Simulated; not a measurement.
# SrCl₂: ε₂ with and without spin–orbit coupling

SrCl₂ in the cubic space group Fm3̄m, a = 6.977 Å. Both runs use PBE on 6 × 6 × 6 k-points, for independent particles; one adds spin–orbit coupling. The plot shows ε₂.

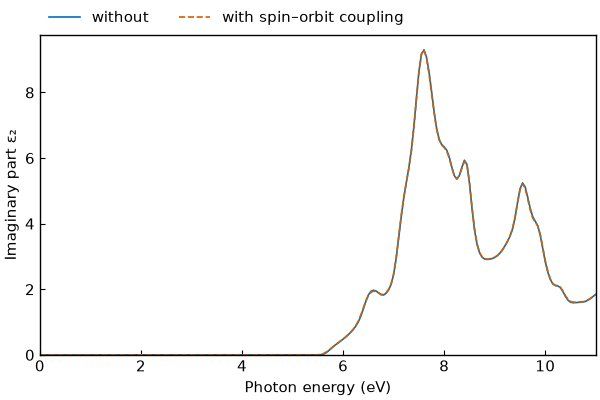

| run | smallest vertical gap (eV) | ε∞ |
| --- | --- | --- |
| without | 5.51 | 3.21 |
| with spin–orbit coupling | 5.51 | 3.21 |

The smallest vertical gap changes by less than 0.02 eV. In the range drawn the two curves lie at most 1 % of the tallest peak apart. Small bumps can be left over from the k-mesh. No excitons are included, and in a crystal with so wide a gap they dominate the measured onset. Local fields are left out. PBE as a rule gives too small a gap.

Unless a measurement is named, the values are calculated.

What the underlying runs cost (SCF and optical response, SrCl2, 3 atoms, k-mesh 6×6×6, cutoff 420 eV, dense mesh 6×6×6), all on 4 threads of Intel Xeon Platinum 8559C (Emerald Rapids), shared host:

| level | wall time |
| --- | --- |
| PBE | 3.3 s |
| PBE, spin-orbit | 24 s |
